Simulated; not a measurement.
# Single-point calculation, with input and output: AlLiBH$_{3}$

System: AlLiBH$_{3}$.
Method: RKS B3LYP-D4/def2-TZVPP.

The geometry comes from this level: PBE0-D4/def2-TZVP.

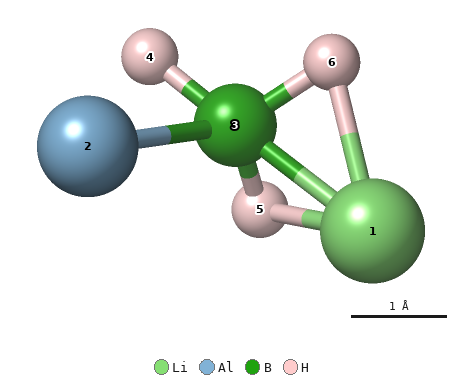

Fig. 1: The input geometry (ball-and-stick view, seen at a tilt; atoms are numbered from 1 in the order of the input). Sticks mark near contacts.

The input
```yaml
crystal:
  periodic: [false, false, false]
  atoms:
    - {symbol: Li, position_ang: [-0.205553, -0.413707, -1.811351]}
    - {symbol: Al, position_ang: [0.003429, -0.576835, 1.417823]}
    - {symbol: B, position_ang: [0.152723, 0.701376, -0.287360]}
    - {symbol: H, position_ang: [0.387105, 1.448574, 0.658426]}
    - {symbol: H, position_ang: [-0.844316, 1.086172, -0.904991]}
    - {symbol: H, position_ang: [1.119481, 0.658285, -1.053623]}
basis:
  gaussian: {orbitals: def2-TZVPP}
hamiltonian: {xc: {name: B3LYP}, dispersion: d4}
```

Hardware: 2 threads of Intel Xeon @ 2.50GHz, 11 GiB of memory available, shared host.

Run as:
```bash
dft run in.yaml --threads 2 --pin off --events-out ev --progress --plain --max-ram 4352MiB
```

What the program printed
```
Functional definition: B3LYP
  name "B3LYP"
  cite "Stephens, Devlin, Chabalowski & Frisch, J. Phys. Chem. 98, 11623 (1994) doi:10.1021/j100096a001"
  cite "Becke, Phys. Rev. A 38, 3098 (1988) doi:10.1103/PhysRevA.38.3098"
  cite "Lee, Yang & Parr, Phys. Rev. B 37, 785 (1988) doi:10.1103/PhysRevB.37.785"
  cite "Vosko, Wilk & Nusair, Can. J. Phys. 58, 1200 (1980) doi:10.1139/p80-159"
  parameter a0 = 0.2
  parameter ax = 0.72
  parameter ac = 0.81
  exchange = (1 - a0 - ax)*slater_x + ax*b88_x + a0*exact_x
  correlation = (1 - ac)*vwn_rpa_c + ac*lyp_c
784 factors; their error is unknown
mean field evaluation 1: about -7518.3682 eV, gradient 5.2e1 eV
mean field evaluation 2: about -7504.5992 eV, gradient 6.8e1 eV
mean field evaluation 4: about -7527.1441 eV, gradient 3.1e0 eV
mean field evaluation 8: about -7527.1803 eV, gradient 4.5e-2 eV
mean field -7527.18570428 eV, -276.6189725225 hartree, gradient 6.3e-5 eV, S^2 0.000000; 0 other end points of the search recorded, 0 dependent functions left out
reference -7527.18596438 eV, -276.6189820809 hartree; 12, 12 occupied and 122, 122 virtual orbitals, 784 factors
Total energy: -7527.37429133 eV, -276.6259029690 hartree
```

Key numbers

- outcome: converged
- total energy: −7527.3743 eV
- mean-field energy: −7527.1860 eV
- dispersion energy: −0.1883 eV
- SCF solution under orbital rotations: stable
- wall time: 1.6 s (CPU time 3 s)
- peak memory: 0.31 GiB
